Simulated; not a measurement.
# Structure of Rb₂Pb₂O₃

Rb₂Pb₂O₃ in the cubic space group I2₁3, with a = 8.945 Å. The picture shows the structure after relaxing cell and atoms with PBE.

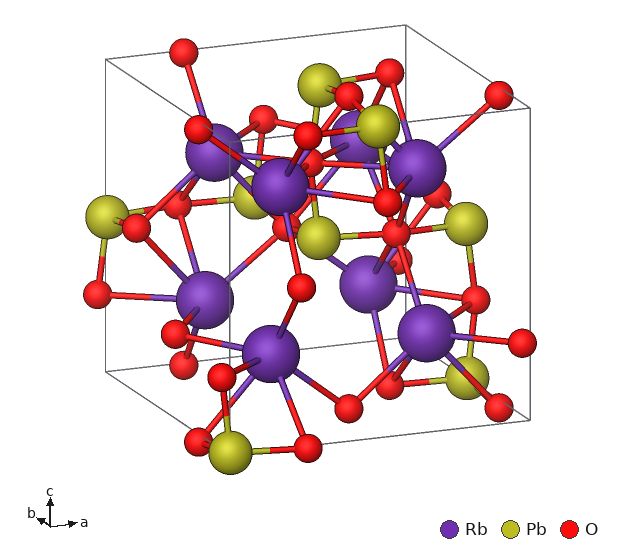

The frame is the conventional cell. Atoms beyond the cell are drawn where they complete the neighbours of those inside.

Each Rb has six O neighbours, 3.02–3.14 Å away. Around each Pb lie three O, 2.21 Å away. Each O is bound to two Pb and four Rb. Taken together, the bonds run through the whole crystal in three dimensions.

With 4 formula units in a cell of 715.8 Å³ the density is 5.88 g/cm³. The structure is taken as given: this run doesn't tell whether it is the form that the compound takes at room conditions.

Measured cost: 4.5 min on 1 thread of Intel Xeon Platinum 8488C (Sapphire Rapids), shared host (cell relaxation, PBE, Rb2Pb2O3, 14 atoms, k-mesh 5×5×5, cutoff 420 eV).
